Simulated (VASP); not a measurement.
# HfO2: structure and properties in VASP, part 7 of 8

Wanted: the relaxed cell of HfO2 and its properties. The start is a cell from a database of measured crystal structures.

VASP 6.6.1, plane waves and PAW; the level of theory is named at each step.

Still holding for the runs below: Spin-orbit coupling is off here; with elements this heavy it splits and shifts levels by tenths of an eV or more.

So far, gap on the k-mesh (eV): step 2 (relaxing cell and atoms (LDA)) 3.99; step 6 (density of states (LDA)) 3.96; step 7 (vibrations at Γ (LDA)) 3.99.

### Step 9. Band structure (TB-mBJ)

This step: TB-mBJ; plane waves and PAW (Hf_pv, O) (VASP 6.6.1).

The mesh alone shows little of the dispersion and can miss band extrema, so KPOINTS_OPT adds a path through the symmetry points after the self-consistent cycle. TB-mBJ is a local potential fitted to gaps: it costs far less than a hybrid but gives no energy.

The input, INCAR:

```
SYSTEM = HfO2
PREC = Accurate
ENCUT = 520
EDIFF = 1E-06
NELM = 150
ISMEAR = 0
SIGMA = 0.05
LREAL = .FALSE.
ALGO = Normal
METAGGA = MBJ
LASPH = .TRUE.
NBANDS = 72
LORBIT = 11
LWAVE = .FALSE.
LCHARG = .FALSE.
KPAR = 8
```

The input, POSCAR:

```
HfO2
1.0
    5.0336813413      0.0000000000     -0.0097849108
    0.0000000000      5.1235478694      0.0000000000
   -0.8545688471      0.0000000000      5.1268384580
Hf O
4 8
Direct
    0.2778888584      0.0425467018      0.2080372774
    0.7221111416      0.5425467018      0.2919627226
    0.7221111416      0.9574532982      0.7919627226
    0.2778888584      0.4574532982      0.7080372774
    0.4463862549      0.7584811642      0.4815818632
    0.5536137451      0.2584811642      0.0184181368
    0.5536137451      0.2415188358      0.5184181368
    0.4463862549      0.7415188358      0.9815818632
    0.0728063666      0.3405070174      0.3380925450
    0.9271936334      0.8405070174      0.1619074550
    0.9271936334      0.6594929826      0.6619074550
    0.0728063666      0.1594929826      0.8380925450
```

The input, KPOINTS:

```
Automatic mesh
0
Gamma
5 5 5
0 0 0
```

The input, KPOINTS_OPT:

```
Line mode
12
Line-mode
Reciprocal
  0.00000000   0.00000000   0.00000000 GAMMA
  0.00000000   0.00000000   0.50000000 Y

  0.00000000   0.00000000   0.50000000 Y
 -0.43139056   0.00000000   0.57409106 H

 -0.43139056   0.00000000   0.57409106 H
 -0.50000000   0.00000000   0.50000000 C

 -0.50000000   0.00000000   0.50000000 C
 -0.50000000   0.50000000   0.50000000 E

 -0.50000000   0.50000000   0.50000000 E
 -0.56860944   0.50000000   0.42590894 M1

 -0.56860944   0.50000000   0.42590894 M1
 -0.50000000   0.50000000   0.00000000 A

 -0.50000000   0.50000000   0.00000000 A
 -0.50000000   0.00000000   0.00000000 X

 -0.50000000   0.00000000   0.00000000 X
 -0.56860944   0.00000000   0.42590894 H1

 -0.43139056   0.50000000   0.57409106 M
  0.00000000   0.50000000   0.50000000 D

  0.00000000   0.50000000   0.50000000 D
  0.00000000   0.50000000   0.00000000 Z

  0.00000000   0.00000000   0.50000000 Y
  0.00000000   0.50000000   0.50000000 D
```

PAW data sets: Hf_pv and O (LDA family, release 64).

Launch:

```console
$ mpirun -np 8 vasp_std
```

The log of the run:

```text
[banner, memory and clock lines left out]
running    8 mpi-ranks, on    1 nodes
 distrk:  each k-point on    1 cores,    8 groups
 distr:  one band on    1 cores,    1 groups

 POSCAR found type information on POSCAR HfO
 POSCAR found :  2 types and      12 ions
 [... a notice as in an earlier step ...]

|                                                                             |
|               ----> ADVICE to this user running VASP <----                  |
|                                                                             |
|     You enforced a specific xc type in the INCAR file but a different       |
|     [... a line on the potential file left out ...]
|     I HOPE YOU KNOW WHAT YOU ARE DOING!                                     |
|                                                                             |

 LDA part: xc-table for (None), standard interpolation
 POSCAR, INCAR and KPOINTS ok, starting setup
 FFT: planning ... GRIDC
 FFT: planning ... GRID_SOFT
 FFT: planning ... GRID
 WAVECAR not read
 entering main loop
       N       E                     dE             d eps       ncg     rms          rms(c)
DAV:   1    -0.383752950483E+03   -0.38375E+03   -0.47874E+04  5616   0.123E+03
DAV:   2    -0.100484114278E+04   -0.62109E+03   -0.58995E+03  6536   0.344E+02
DAV:   3    -0.103863697608E+04   -0.33796E+02   -0.33543E+02  6856   0.707E+01
DAV:   4    -0.103898366021E+04   -0.34668E+00   -0.34639E+00  6576   0.745E+00
DAV:   5    -0.103898903680E+04   -0.53766E-02   -0.53759E-02  7120   0.855E-01    0.128E+02
DAV:   6    -0.102622591583E+04    0.12763E+02   -0.11375E+02  6136   0.558E+01    0.857E+01
DAV:   7    -0.102730150339E+04   -0.10756E+01   -0.20199E+01  6496   0.193E+01    0.395E+01
DAV:   8    -0.101720009658E+04    0.10101E+02   -0.14317E+01  6360   0.157E+01    0.697E+00
DAV:   9    -0.101767379338E+04   -0.47370E+00   -0.81823E+00  5992   0.110E+01    0.383E+00
DAV:  10    -0.101572018337E+04    0.19536E+01   -0.19263E+00  5664   0.563E+00    0.154E+00
DAV:  11    -0.101493305560E+04    0.78713E+00   -0.47483E-01  5632   0.296E+00    0.139E+00
DAV:  12    -0.101439799876E+04    0.53506E+00   -0.40336E-02  6352   0.115E+00    0.114E+00
DAV:  13    -0.101424740393E+04    0.15059E+00   -0.12354E-02  6048   0.524E-01    0.777E-01
DAV:  14    -0.101367236358E+04    0.57504E+00   -0.13163E-02  6664   0.512E-01    0.313E-01
DAV:  15    -0.101360494156E+04    0.67422E-01   -0.74100E-03  6192   0.347E-01    0.414E-01
DAV:  16    -0.101346432819E+04    0.14061E+00   -0.14305E-03  6408   0.169E-01    0.273E-01
DAV:  17    -0.101343267804E+04    0.31650E-01   -0.80126E-04  5880   0.117E-01    0.283E-01
DAV:  18    -0.101316368832E+04    0.26899E+00   -0.36361E-03  6352   0.253E-01    0.784E-02
DAV:  19    -0.101307103148E+04    0.92657E-01   -0.20496E-03  6232   0.183E-01    0.922E-02
DAV:  20    -0.101288474189E+04    0.18629E+00   -0.16163E-03  6488   0.176E-01    0.572E-02
DAV:  21    -0.101285166905E+04    0.33073E-01   -0.96108E-04  6128   0.122E-01    0.152E-02
DAV:  22    -0.101288554165E+04   -0.33873E-01   -0.27449E-04  5712   0.644E-02    0.666E-03
DAV:  23    -0.101289425010E+04   -0.87085E-02   -0.30402E-05  6648   0.212E-02    0.668E-03
DAV:  24    -0.101291252316E+04   -0.18273E-01   -0.17840E-05  6336   0.170E-02    0.112E-02
DAV:  25    -0.101291724570E+04   -0.47225E-02   -0.11082E-05  6232   0.129E-02    0.741E-03
DAV:  26    -0.101291769904E+04   -0.45334E-03   -0.91742E-07  3872   0.441E-03    0.860E-03
DAV:  27    -0.101291158210E+04    0.61169E-02   -0.18139E-06  4368   0.605E-03    0.419E-03
DAV:  28    -0.101291002457E+04    0.15575E-02   -0.10632E-06  2928   0.468E-03    0.442E-03
DAV:  29    -0.101290872633E+04    0.12982E-02   -0.13444E-07  2896   0.208E-03    0.339E-03
DAV:  30    -0.101290736445E+04    0.13619E-02   -0.24013E-07  2904   0.207E-03    0.251E-03
[...]
DAV:  35    -0.101290364290E+04    0.37645E-03   -0.11812E-08  2896   0.593E-04    0.799E-04
DAV:  36    -0.101290297782E+04    0.66508E-03   -0.25667E-08  2904   0.657E-04    0.461E-04
DAV:  37    -0.101290238278E+04    0.59504E-03   -0.25823E-08  2888   0.718E-04    0.245E-04
DAV:  38    -0.101290192565E+04    0.45713E-03   -0.94168E-09  2880   0.464E-04    0.110E-04
DAV:  39    -0.101290181903E+04    0.10663E-03   -0.17491E-09  2872   0.212E-04    0.860E-05
DAV:  40    -0.101290192988E+04   -0.11085E-03   -0.13928E-09  2880   0.159E-04    0.132E-04
DAV:  41    -0.101290192110E+04    0.87807E-05   -0.40600E-10  2872   0.874E-05    0.970E-05
DAV:  42    -0.101290188033E+04    0.40774E-04   -0.23694E-10  2880   0.615E-05    0.852E-05
DAV:  43    -0.101290177694E+04    0.10338E-03   -0.63384E-10  2864   0.109E-04    0.459E-05
DAV:  44    -0.101290175647E+04    0.20475E-04   -0.32907E-10  2856   0.869E-05    0.303E-05
DAV:  45    -0.101290175495E+04    0.15130E-05   -0.59157E-11  2856   0.371E-05    0.246E-05
DAV:  46    -0.101290175407E+04    0.88677E-06   -0.12554E-11  2856   0.143E-05
   1 F= -.10129018E+04 E0= -.10129018E+04  d E =-.827109E-18
 Start KPOINTS_OPT (optional k-point list driver)
k-point batch [1-39\132]
       N       E                     dE             ncg
DAV:   1    -0.158469414614E+04   -0.67571E+05     5616
DAV:   2    -0.257785783199E+05   -0.24194E+05     6432
DAV:   3    -0.270914721632E+05   -0.13129E+04     6784
DAV:   4    -0.271078693911E+05   -0.16397E+02     6592
DAV:   5    -0.271080718789E+05   -0.20249E+00     6632
DAV:   6    -0.271080756152E+05   -0.37363E-02     6608
DAV:   7    -0.271080757009E+05   -0.85750E-04     6504
DAV:   8    -0.271080757029E+05   -0.19694E-05     4952
DAV:   9    -0.271080757032E+05   -0.26908E-06     4320
[...]
k-point batch [118-132\132]
       N       E                     dE             ncg
DAV:   1     0.536223144179E+05   -0.28996E+05     2160
DAV:   2     0.443323700433E+05   -0.92899E+04     2504
DAV:   3     0.438301189073E+05   -0.50225E+03     2560
DAV:   4     0.438240100792E+05   -0.61088E+01     2608
DAV:   5     0.438239343374E+05   -0.75742E-01     2568
DAV:   6     0.438239329243E+05   -0.14132E-02     2536
DAV:   7     0.438239328912E+05   -0.33056E-04     2576
DAV:   8     0.438239328905E+05   -0.76588E-06     1936
```

It took 2.4 min on 8 MPI ranks of Intel Xeon 6975P-C (Granite Rapids), shared host; peak memory 5.3 GiB; 19 min of CPU time.

OUTCAR, selected parts (step 9):

```text
   NELECT =      88.0000    total number of electrons

 E-fermi :   4.7796

 k-point     1 :       0.0000    0.0000    0.0000
  band No.  band energies     occupation
    ...
     40       3.5558      2.00000
     41       3.8192      2.00000
     42       3.9103      2.00000
     43       4.2030      2.00000
     44       4.4913      2.00000
     45      10.8151      0.00000
     46      11.3264      0.00000
     47      11.4755      0.00000
     48      11.7539      0.00000
     49      11.8880      0.00000
    ...

  Total      -84.9581631    -86.4014998    -85.6546979      0.0000000      0.0000000     -1.3632367
  in kB    -1029.7938352  -1047.2887900  -1038.2366642      0.0000000      0.0000000    -16.5240477
  external PRESSURE =   -1038.4397631 kB  Pullay stress =       0.0000000 kB

 POSITION                                       TOTAL-FORCE (eV/Angst)
 -----------------------------------------------------------------------------------
      1.22102      0.21799      1.06385        -0.207197      0.003903     -0.421119
      3.38538      2.77976      1.48978         0.207197      0.003903      0.421119
      2.95809      4.90556      4.05320         0.207197     -0.003903      0.421119
      0.79374      2.34378      3.62727        -0.207197     -0.003903     -0.421119
      1.83542      3.88611      2.46462        -0.507692     -0.105819      0.191851
      2.77098      1.32434      0.08901         0.507692     -0.105819     -0.191851
      2.34369      1.23743      2.65243         0.507692      0.105819     -0.191851
      1.40814      3.79921      5.02804        -0.507692      0.105819      0.191851
      0.07756      1.74460      1.73263         0.141130      0.027413     -0.403785
      4.52884      4.30638      0.82100        -0.141130      0.027413      0.403785
      4.10155      3.37894      3.38442        -0.141130     -0.027413      0.403785
     -0.34972      0.81717      4.29605         0.141130     -0.027413     -0.403785
 -----------------------------------------------------------------------------------
    total drift:                                0.000000     -0.000000     -0.000000

  FREE ENERGIE OF THE ION-ELECTRON SYSTEM (eV)
  ---------------------------------------------------
  free  energy   TOTEN  =     -1012.9017540674 eV

  energy  without entropy=    -1012.9017540674  energy(sigma->0) =    -1012.90175407

[... 9 parts as in an earlier step ...]

[... 8 further parts left out ...]
```

This functional is a potential without an energy, so its energies, forces and stress mean nothing and are not read. The PAW data sets were made with LDA, a small mismatch for this functional.

This step gave:

| Item | Value |
| --- | --- |
| SCF cycles | 46 |
| bands | 72 |
| irreducible k-points | 39 |
| Fermi energy | 4.780 eV |
| least gap on mesh and path | 5.735 eV |
| least direct gap on mesh and path | 5.802 eV |
| conduction bottom at k | -0.5, 0, 0 |
| least direct gap at k | -0.5125, 0, 0.07744 |

Electronic bands along the path, in eV, zero at the valence-band top; v1 is the highest filled band, c1 the lowest empty one:

```
    point     v4     v3     v2     v1    c1    c2    c3    c4
        Γ  -0.67  -0.58  -0.29   0.00  6.32  6.84  6.98  7.26
        Y  -0.95  -0.95  -0.46  -0.46  6.49  6.49  6.94  6.94
        H  -1.15  -0.72  -0.59  -0.30  6.02  6.26  7.08  7.19
        C  -1.01  -1.01  -0.43  -0.43  6.13  6.13  7.14  7.14
        E  -1.11  -1.11  -0.72  -0.72  6.37  6.37  7.04  7.04
       M1  -1.10  -1.10  -0.71  -0.71  6.37  6.37  7.07  7.07
        A  -1.08  -1.08  -0.63  -0.63  6.40  6.40  7.02  7.02
        X  -0.84  -0.63  -0.41  -0.07  5.73  6.85  6.95  7.00
       H1  -1.15  -0.72  -0.59  -0.30  6.02  6.26  7.08  7.19
jump to M  -1.10  -1.10  -0.71  -0.71  6.37  6.37  7.07  7.07
        D  -0.88  -0.88  -0.69  -0.69  6.64  6.64  6.98  6.98
        Z  -0.82  -0.82  -0.53  -0.53  6.67  6.67  7.30  7.30
jump to Y  -0.95  -0.95  -0.46  -0.46  6.49  6.49  6.94  6.94
        D  -0.88  -0.88  -0.69  -0.69  6.64  6.64  6.98  6.98
```

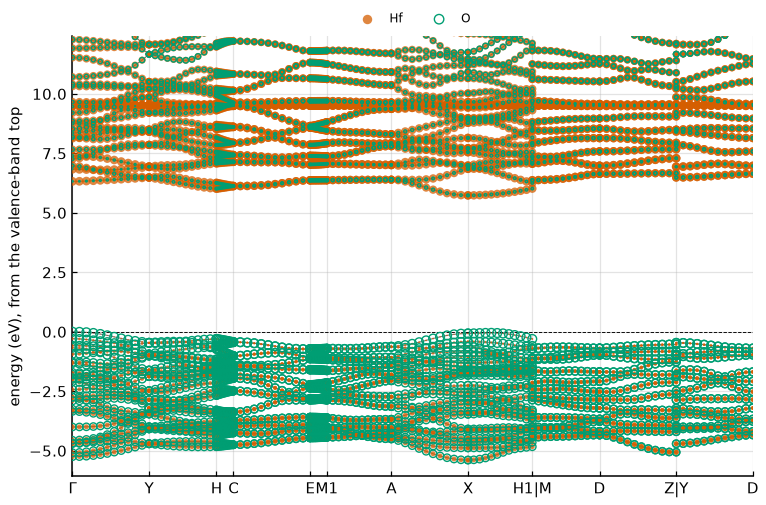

Electronic bands along the path; dots are coloured as in the legend, and their area grows with the weight.

The gap moves by +1.81 eV against LDA.

(Continued in part 8 of 8.)

[Lines on the potential files, build, host, timing and source positions are cut from VASP's logs without a mark.]

[Logs are printed without paths, hosts, clocks, repeated set-up lines and the standing remarks that a program may print on its own settings, such as how far it seeks lower states.]

[Hosts, paths, dates, database ids (printed as entryN), source tags and the programs' standing remarks are cut or masked in the printed files.]

[A measured line is paired with the nearest computed mode of its activity, which favours agreement.]

[In band tables of VASP the shares of atoms and orbitals are scaled to a sum of 1 inside the atoms' spheres.]
